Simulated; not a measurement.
# Run report: C2H5FSi, molecular dynamics (part 1 of 3)

- system: C2H5FSi, SMILES F[SiH]1CC1
- method: RKS BLYP-d3bj/6-31G*

The geometry comes from this level: PBE0-D4/def2-TZVP. Figures and captions count atoms from 1; the log counts them from 0 in places.

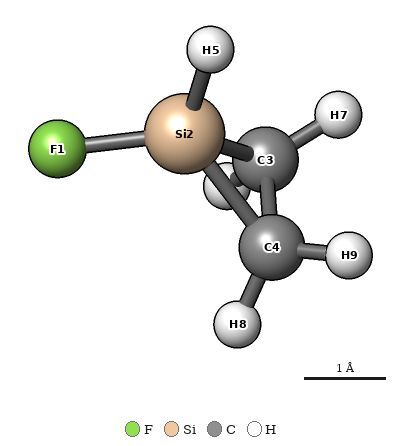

**Figure 1.** The structure as given in the input (ball-and-stick view, seen at a tilt; atoms are numbered from 1 in the order of the input).

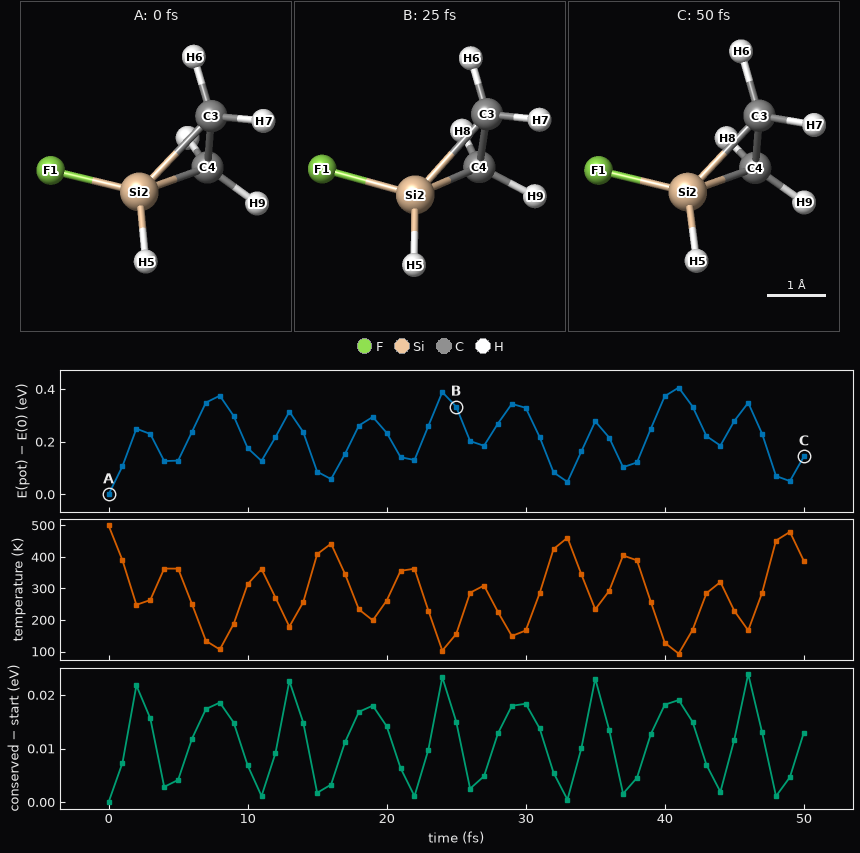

**Figure 2.** Frames of the molecular dynamics (ball-and-stick, seen at a tilt) above the curves, on which the letters mark them. The trajectory kept here has 51 frames over 50 fs. The temperature starts at 500 K, ranges from 93 to 500 K and averages 284 K over the second half. The potential energy ends 0.144 eV above its first value. The conserved quantity stays within 0.024 eV. After an unweighted best fit of the last frame on the first, the root-mean-square displacement is 0.08 Å.

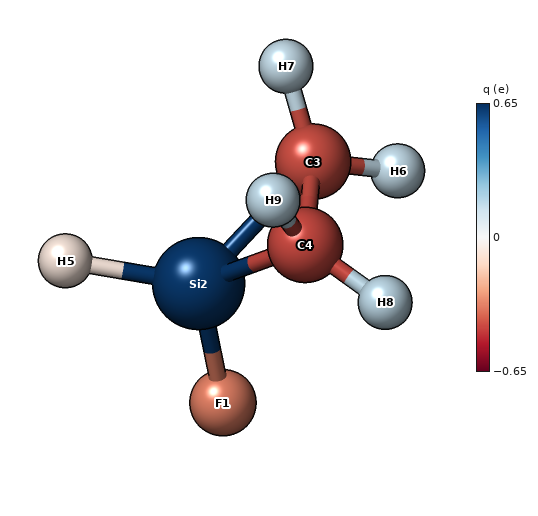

**Figure 3.** Mulliken charges, as the colour of each atom (ball-and-stick view, seen at a tilt; atoms are numbered from 1 in the order of the input). By element: F −0.32, Si +0.62, C −0.42 to −0.41 and H −0.07 to +0.16 e.

These pictures come from the run below.

## Input
```yaml
crystal:
  periodic: [false, false, false]
  atoms:
    - {symbol: F, position_ang: [-0.543898, -0.479230, -2.229515]}
    - {symbol: Si, position_ang: [-0.374797, 0.402272, -0.910326]}
    - {symbol: C, position_ang: [0.943733, 0.000021, 0.278034]}
    - {symbol: C, position_ang: [-0.517876, -0.387513, 0.723183]}
    - {symbol: H, position_ang: [-0.823172, 1.778135, -1.186950]}
    - {symbol: H, position_ang: [1.602404, -0.842312, 0.088674]}
    - {symbol: H, position_ang: [1.429140, 0.780073, 0.856315]}
    - {symbol: H, position_ang: [-0.706577, -1.454704, 0.791949]}
    - {symbol: H, position_ang: [-0.920457, 0.157059, 1.571637]}
basis:
  gaussian: {orbitals: "6-31G*"}
hamiltonian: {xc: {name: BLYP}, dispersion: d3bj}
md: {timestep: 1 fs, n_steps: 50, ensemble: nvt_nose_hoover, temperature: 500, initial_velocities: maxwell_boltzmann, seed: 246}
```

Launch command:
```bash
dft run in.yaml --threads 2 --pin off --events-out ev --progress --plain --max-ram 4352MiB
```

## What the program printed
```
Functional definition: BLYP
  name "BLYP"
  cite "Becke, Phys. Rev. A 38, 3098 (1988) doi:10.1103/PhysRevA.38.3098"
  cite "Lee, Yang & Parr, Phys. Rev. B 37, 785 (1988) doi:10.1103/PhysRevB.37.785"
  parameter beta = 0.0042
  parameter a = 0.04918
  parameter b = 0.132
  parameter c = 0.2533
  parameter d = 0.349
  exchange = b88_x(beta = beta)
  correlation = lyp_c(a = a, b = b, c = c, d = d)
884 factors; their error is unknown
mean field evaluation 1: about -12737.1221 eV, gradient 6.8e1 eV
mean field evaluation 2: about -12707.7957 eV, gradient 1.2e2 eV
mean field evaluation 4: about -12747.7649 eV, gradient 1.3e1 eV
mean field evaluation 8: about -12747.9603 eV, gradient 3.1e-1 eV
mean field evaluation 16: about -12747.9605 eV, gradient 5.3e-5 eV
mean field -12747.96053482 eV, -468.4789087766 hartree, gradient 5.3e-5 eV, S^2 0.000000; 0 other end points of the search recorded, 0 dependent functions left out
the calculation of the forces begins
reference -12747.96081070 eV, -468.4789189151 hartree; 20, 20 occupied and 54, 54 virtual orbitals, 884 factors
md step     0: t =     0.00 fs  T =   500.0 K  F+E_penalty+E_count = -12748.30922708 eV  E_kin = 0.452410 eV  conserved = -12747.85681709 eV  (27 SCF iters)
these checks for a lower state are left out or cut short: starts, cluster_reference, orbital_swaps, neighbouring_geometries, increment
884 factors; their error is unknown
mean field -12747.85227014 eV, -468.4749301230 hartree, gradient 1.2e-5 eV, S^2 0.000000; 0 other end points of the search recorded, 0 dependent functions left out
the calculation of the forces begins
reference -12747.85254604 eV, -468.4749402621 hartree; 20, 20 occupied and 54, 54 virtual orbitals, 884 factors
md step     1: t =     1.00 fs  T =   389.2 K  F+E_penalty+E_count = -12748.20160571 eV  E_kin = 0.352139 eV  conserved = -12747.84946824 eV  (29 SCF iters, 3 dispersion substeps)
[... from here on the SCF iterations and repeated set-up lines of each step are left out, up to the last step ...]
md step     2: t =     2.00 fs  T =   248.1 K  F+E_penalty+E_count = -12748.05950441 eV  E_kin = 0.224489 eV  conserved = -12747.83503075 eV  (30 SCF iters, 3 dispersion substeps)
md step     3: t =     3.00 fs  T =   263.4 K  F+E_penalty+E_count = -12748.07948962 eV  E_kin = 0.238355 eV  conserved = -12747.84118408 eV  (30 SCF iters, 3 dispersion substeps)
md step     4: t =     4.00 fs  T =   363.2 K  F+E_penalty+E_count = -12748.18245680 eV  E_kin = 0.328609 eV  conserved = -12747.85396485 eV  (30 SCF iters, 3 dispersion substeps)
md step     5: t =     5.00 fs  T =   362.9 K  F+E_penalty+E_count = -12748.18082071 eV  E_kin = 0.328369 eV  conserved = -12747.85266460 eV  (30 SCF iters, 3 dispersion substeps)
md step     6: t =     6.00 fs  T =   250.2 K  F+E_penalty+E_count = -12748.07103749 eV  E_kin = 0.226386 eV  conserved = -12747.84496195 eV  (30 SCF iters, 3 dispersion substeps)
md step     7: t =     7.00 fs  T =   133.9 K  F+E_penalty+E_count = -12747.96019958 eV  E_kin = 0.121148 eV  conserved = -12747.83943995 eV  (29 SCF iters, 3 dispersion substeps)
md step     8: t =     8.00 fs  T =   106.4 K  F+E_penalty+E_count = -12747.93407945 eV  E_kin = 0.096296 eV  conserved = -12747.83823668 eV  (30 SCF iters, 3 dispersion substeps)
md step     9: t =     9.00 fs  T =   187.9 K  F+E_penalty+E_count = -12748.01146580 eV  E_kin = 0.170046 eV  conserved = -12747.84197432 eV  (30 SCF iters, 3 dispersion substeps)
md step    10: t =    10.00 fs  T =   313.7 K  F+E_penalty+E_count = -12748.13306676 eV  E_kin = 0.283874 eV  conserved = -12747.84994675 eV  (30 SCF iters, 3 dispersion substeps)
md step    11: t =    11.00 fs  T =   361.7 K  F+E_penalty+E_count = -12748.18190182 eV  E_kin = 0.327269 eV  conserved = -12747.85567807 eV  (30 SCF iters, 3 dispersion substeps)
md step    12: t =    12.00 fs  T =   271.2 K  F+E_penalty+E_count = -12748.09178545 eV  E_kin = 0.245428 eV  conserved = -12747.84769313 eV  (30 SCF iters, 3 dispersion substeps)
md step    13: t =    13.00 fs  T =   178.8 K  F+E_penalty+E_count = -12747.99447063 eV  E_kin = 0.161824 eV  conserved = -12747.83420707 eV  (30 SCF iters, 3 dispersion substeps)
md step    14: t =    14.00 fs  T =   256.7 K  F+E_penalty+E_count = -12748.07240913 eV  E_kin = 0.232253 eV  conserved = -12747.84196005 eV  (30 SCF iters, 3 dispersion substeps)
md step    15: t =    15.00 fs  T =   408.9 K  F+E_penalty+E_count = -12748.22285678 eV  E_kin = 0.369990 eV  conserved = -12747.85507159 eV  (31 SCF iters, 3 dispersion substeps)
md step    16: t =    16.00 fs  T =   442.2 K  F+E_penalty+E_count = -12748.25087649 eV  E_kin = 0.400068 eV  conserved = -12747.85354106 eV  (30 SCF iters, 3 dispersion substeps)
md step    17: t =    17.00 fs  T =   346.2 K  F+E_penalty+E_count = -12748.15568905 eV  E_kin = 0.313279 eV  conserved = -12747.84564189 eV  (30 SCF iters, 3 dispersion substeps)
md step    18: t =    18.00 fs  T =   233.6 K  F+E_penalty+E_count = -12748.04769383 eV  E_kin = 0.211341 eV  conserved = -12747.83996873 eV  (48 SCF iters, 3 dispersion substeps)
md step    19: t =    19.00 fs  T =   198.9 K  F+E_penalty+E_count = -12748.01480923 eV  E_kin = 0.179928 eV  conserved = -12747.83880455 eV  (31 SCF iters, 3 dispersion substeps)
md step    20: t =    20.00 fs  T =   261.6 K  F+E_penalty+E_count = -12748.07511570 eV  E_kin = 0.236740 eV  conserved = -12747.84265217 eV  (30 SCF iters, 3 dispersion substeps)
md step    21: t =    21.00 fs  T =   356.0 K  F+E_penalty+E_count = -12748.16780907 eV  E_kin = 0.322122 eV  conserved = -12747.85046356 eV  (30 SCF iters, 3 dispersion substeps)
md step    22: t =    22.00 fs  T =   362.7 K  F+E_penalty+E_count = -12748.17845289 eV  E_kin = 0.328136 eV  conserved = -12747.85569635 eV  (30 SCF iters, 3 dispersion substeps)
md step    23: t =    23.00 fs  T =   229.5 K  F+E_penalty+E_count = -12748.04875848 eV  E_kin = 0.207635 eV  conserved = -12747.84701560 eV  (29 SCF iters, 3 dispersion substeps)
md step    24: t =    24.00 fs  T =   102.9 K  F+E_penalty+E_count = -12747.92039184 eV  E_kin = 0.093088 eV  conserved = -12747.83349950 eV  (29 SCF iters, 3 dispersion substeps)
md step    25: t =    25.00 fs  T =   155.5 K  F+E_penalty+E_count = -12747.97601804 eV  E_kin = 0.140684 eV  conserved = -12747.84178652 eV  (31 SCF iters, 3 dispersion substeps)
md step    26: t =    26.00 fs  T =   286.4 K  F+E_penalty+E_count = -12748.10655077 eV  E_kin = 0.259171 eV  conserved = -12747.85429811 eV  (30 SCF iters, 3 dispersion substeps)
md step    27: t =    27.00 fs  T =   309.4 K  F+E_penalty+E_count = -12748.12436469 eV  E_kin = 0.279966 eV  conserved = -12747.85197022 eV  (30 SCF iters, 3 dispersion substeps)
md step    28: t =    28.00 fs  T =   225.6 K  F+E_penalty+E_count = -12748.03993093 eV  E_kin = 0.204115 eV  conserved = -12747.84399479 eV  (29 SCF iters, 3 dispersion substeps)
md step    29: t =    29.00 fs  T =   149.1 K  F+E_penalty+E_count = -12747.96515436 eV  E_kin = 0.134946 eV  conserved = -12747.83883125 eV  (31 SCF iters, 3 dispersion substeps)
md step    30: t =    30.00 fs  T =   166.7 K  F+E_penalty+E_count = -12747.98027720 eV  E_kin = 0.150840 eV  conserved = -12747.83845548 eV  (31 SCF iters, 3 dispersion substeps)
md step    31: t =    31.00 fs  T =   284.8 K  F+E_penalty+E_count = -12748.09117593 eV  E_kin = 0.257737 eV  conserved = -12747.84305220 eV  (30 SCF iters, 3 dispersion substeps)
md step    32: t =    32.00 fs  T =   425.1 K  F+E_penalty+E_count = -12748.22535185 eV  E_kin = 0.384603 eV  conserved = -12747.85132560 eV  (30 SCF iters, 3 dispersion substeps)
md step    33: t =    33.00 fs  T =   461.0 K  F+E_penalty+E_count = -12748.26168641 eV  E_kin = 0.417132 eV  conserved = -12747.85635068 eV  (30 SCF iters, 3 dispersion substeps)
md step    34: t =    34.00 fs  T =   345.0 K  F+E_penalty+E_count = -12748.14598818 eV  E_kin = 0.312142 eV  conserved = -12747.84676307 eV  (30 SCF iters, 3 dispersion substeps)
md step    35: t =    35.00 fs  T =   233.8 K  F+E_penalty+E_count = -12748.03155809 eV  E_kin = 0.211516 eV  conserved = -12747.83378048 eV  (30 SCF iters, 3 dispersion substeps)
md step    36: t =    36.00 fs  T =   292.3 K  F+E_penalty+E_count = -12748.09328603 eV  E_kin = 0.264496 eV  conserved = -12747.84330353 eV  (31 SCF iters, 3 dispersion substeps)
md step    37: t =    37.00 fs  T =   404.7 K  F+E_penalty+E_count = -12748.20586766 eV  E_kin = 0.366200 eV  conserved = -12747.85523604 eV  (30 SCF iters, 3 dispersion substeps)
md step    38: t =    38.00 fs  T =   389.3 K  F+E_penalty+E_count = -12748.18770183 eV  E_kin = 0.352221 eV  conserved = -12747.85226962 eV  (29 SCF iters, 3 dispersion substeps)
md step    39: t =    39.00 fs  T =   257.2 K  F+E_penalty+E_count = -12748.05899665 eV  E_kin = 0.232711 eV  conserved = -12747.84408472 eV  (30 SCF iters, 3 dispersion substeps)
md step    40: t =    40.00 fs  T =   127.8 K  F+E_penalty+E_count = -12747.93583248 eV  E_kin = 0.115619 eV  conserved = -12747.83863170 eV  (29 SCF iters, 3 dispersion substeps)
md step    41: t =    41.00 fs  T =    93.2 K  F+E_penalty+E_count = -12747.90333506 eV  E_kin = 0.084359 eV  conserved = -12747.83776582 eV  (32 SCF iters, 3 dispersion substeps)
md step    42: t =    42.00 fs  T =   168.8 K  F+E_penalty+E_count = -12747.97530859 eV  E_kin = 0.152726 eV  conserved = -12747.84183589 eV  (29 SCF iters, 3 dispersion substeps)
md step    43: t =    43.00 fs  T =   285.0 K  F+E_penalty+E_count = -12748.08769198 eV  E_kin = 0.257903 eV  conserved = -12747.84987168 eV  (30 SCF iters, 3 dispersion substeps)
md step    44: t =    44.00 fs  T =   320.5 K  F+E_penalty+E_count = -12748.12367628 eV  E_kin = 0.289996 eV  conserved = -12747.85489802 eV  (30 SCF iters, 3 dispersion substeps)
md step    45: t =    45.00 fs  T =   228.9 K  F+E_penalty+E_count = -12748.03002658 eV  E_kin = 0.207144 eV  conserved = -12747.84515168 eV  (31 SCF iters, 3 dispersion substeps)
md step    46: t =    46.00 fs  T =   166.9 K  F+E_penalty+E_count = -12747.96085736 eV  E_kin = 0.151009 eV  conserved = -12747.83289595 eV  (30 SCF iters, 3 dispersion substeps)
md step    47: t =    47.00 fs  T =   286.4 K  F+E_penalty+E_count = -12748.07894755 eV  E_kin = 0.259115 eV  conserved = -12747.84380332 eV  (30 SCF iters, 3 dispersion substeps)
md step    48: t =    48.00 fs  T =   452.1 K  F+E_penalty+E_count = -12748.23924060 eV  E_kin = 0.409047 eV  conserved = -12747.85569945 eV  (31 SCF iters, 3 dispersion substeps)
md step    49: t =    49.00 fs  T =   479.5 K  F+E_penalty+E_count = -12748.25855782 eV  E_kin = 0.433875 eV  conserved = -12747.85214159 eV  (30 SCF iters, 3 dispersion substeps)
these checks for a lower state are left out or cut short: starts, cluster_reference, orbital_swaps, neighbouring_geometries, increment
884 factors; their error is unknown
mean field -12747.81912727 eV, -468.4737121452 hartree, gradient 1.3e-5 eV, S^2 0.000000; 0 other end points of the search recorded, 0 dependent functions left out
the calculation of the forces begins
reference -12747.81940698 eV, -468.4737224242 hartree; 20, 20 occupied and 54, 54 virtual orbitals, 884 factors
884 factors; their error is unknown
mean field evaluation 416: about -12747.8191 eV, gradient 1.3e-4 eV
mean field -12747.81912727 eV, -468.4737121452 hartree, gradient 1.3e-5 eV, S^2 0.000000; 1 other end points of the search recorded, 0 dependent functions left out
the calculation of the forces begins
reference -12747.81940698 eV, -468.4737224242 hartree; 20, 20 occupied and 54, 54 virtual orbitals, 884 factors
md step    50: t =    50.00 fs  T =   387.4 K  F+E_penalty+E_count = -12748.16505403 eV  E_kin = 0.350507 eV  conserved = -12747.84383455 eV  (48 SCF iters, 3 dispersion substeps)
Total energy: -12748.16533374 eV, -468.4864349982 hartree
Atom 0 at    -0.561241    -0.502944    -2.219482 Å, force    -0.095761    -0.177068    -0.538004 eV/Å
Atom 1 at    -0.363024     0.421890    -0.912359 Å, force    -0.404050     0.981111    -0.074344 eV/Å
Atom 2 at     0.957091     0.007720     0.273994 Å, force     1.750029    -0.377105     0.838111 eV/Å
Atom 3 at    -0.536324    -0.402714     0.725561 Å, force     0.074212    -0.962041    -0.501151 eV/Å
Atom 4 at    -0.741459     1.867265    -1.184413 Å, force     0.057878    -0.507185    -0.010974 eV/Å
Atom 5 at     1.692967    -0.878690     0.065913 Å, force    -1.157145     1.550196     0.561119 eV/Å
Atom 6 at     1.413593     0.879851     0.878325 Å, force    -0.448525    -1.352525    -0.801365 eV/Å
Atom 7 at    -0.738954    -1.502786     0.640763 Å, force     0.177854     0.696440     0.229845 eV/Å
Atom 8 at    -0.985319     0.042352     1.608389 Å, force     0.045508     0.148177     0.296763 eV/Å
Dipole moment:     0.037820     0.106242     0.216236 e Å
```

## Trajectory as extended XYZ (Å, eV, eV/Å), 51 frames, from step=0 to step=50
```
9
Properties=species:S:1:pos:R:3:forces:R:3 step=0 time_fs=0.0 energy=-12748.30923 temperature=500.0
F    -0.5439   -0.4792   -2.2295   -0.1345  -0.6655  -1.0240
Si   -0.3748    0.4023   -0.9103   -0.1998   0.7751   0.0224
C     0.9437    0.0000    0.2780    0.4343   0.0037   0.1430
C    -0.5179   -0.3875    0.7232   -0.2393  -0.1755   0.3469
H    -0.8232    1.7781   -1.1869   -0.0772   0.2687  -0.0178
H     1.6024   -0.8423    0.0887    0.2391  -0.2639  -0.0386
H     1.4291    0.7801    0.8563    0.1981   0.2478   0.2030
H    -0.7066   -1.4547    0.7919   -0.0739  -0.3461   0.0553
H    -0.9205    0.1571    1.5716   -0.1467   0.1557   0.3098
9
Properties=species:S:1:pos:R:3:forces:R:3 step=1 time_fs=1.0 energy=-12748.20161 temperature=389.2
F    -0.5443   -0.4795   -2.2245   -0.1526  -0.8059  -1.2619
Si   -0.3724    0.4027   -0.9150   -0.2937   1.1066   0.5136
C     0.9460    0.0011    0.2801   -1.4557   0.2938  -0.3458
C    -0.5162   -0.3905    0.7272   -0.4789   0.1313   0.4513
H    -0.8383    1.7869   -1.1720   -0.0038   0.0958  -0.0408
H     1.5678   -0.8045    0.0751    1.4020  -1.7612  -0.3687
H     1.4169    0.7548    0.8318    0.8625   1.3482   1.0253
H    -0.7324   -1.4552    0.7647    0.0332  -0.3269   0.1131
H    -0.9390    0.1528    1.5859    0.0870  -0.0818  -0.0862
9
Properties=species:S:1:pos:R:3:forces:R:3 step=2 time_fs=2.0 energy=-12748.05950 temperature=248.1
F    -0.5448   -0.4802   -2.2201   -0.1698  -0.9273  -1.4674
Si   -0.3701    0.4035   -0.9195   -0.3980   1.4316   0.9535
C     0.9471    0.0023    0.2819   -2.6773   0.4529  -0.5959
C    -0.5149   -0.3933    0.7316   -0.7127   0.2420   0.5048
H    -0.8535    1.7965   -1.1575    0.0731  -0.0851  -0.0658
H     1.5466   -0.7834    0.0580    2.1340  -2.7023  -0.6187
H     1.4130    0.7424    0.8170    1.2918   2.0234   1.5327
H    -0.7578   -1.4589    0.7385    0.1654  -0.1631   0.1691
H    -0.9567    0.1478    1.5994    0.2936  -0.2720  -0.4123
9
Properties=species:S:1:pos:R:3:forces:R:3 step=3 time_fs=3.0 energy=-12748.07949 temperature=263.4
F    -0.5453   -0.4814   -2.2164   -0.1848  -1.0200  -1.6282
Si   -0.3680    0.4048   -0.9237   -0.5071   1.7045   1.3179
C     0.9461    0.0040    0.2832   -2.2774   0.2131  -0.5243
C    -0.5142   -0.3959    0.7363   -0.8928   0.1777   0.4297
H    -0.8680    1.8054   -1.1436    0.1422  -0.2416  -0.0960
H     1.5459   -0.7883    0.0350    1.8379  -2.2668  -0.4883
H     1.4214    0.7494    0.8170    1.1474   1.7288   1.3469
H    -0.7817   -1.4641    0.7140    0.3093   0.0699   0.2291
H    -0.9715    0.1402    1.6089    0.4254  -0.3656  -0.5869
```

Run time: the run behind this (9 atoms in its input) took 67 s (wall time) on 2 threads of Intel Xeon Platinum 8259CL. The host was shared, so the time is rough. The program was a development build.
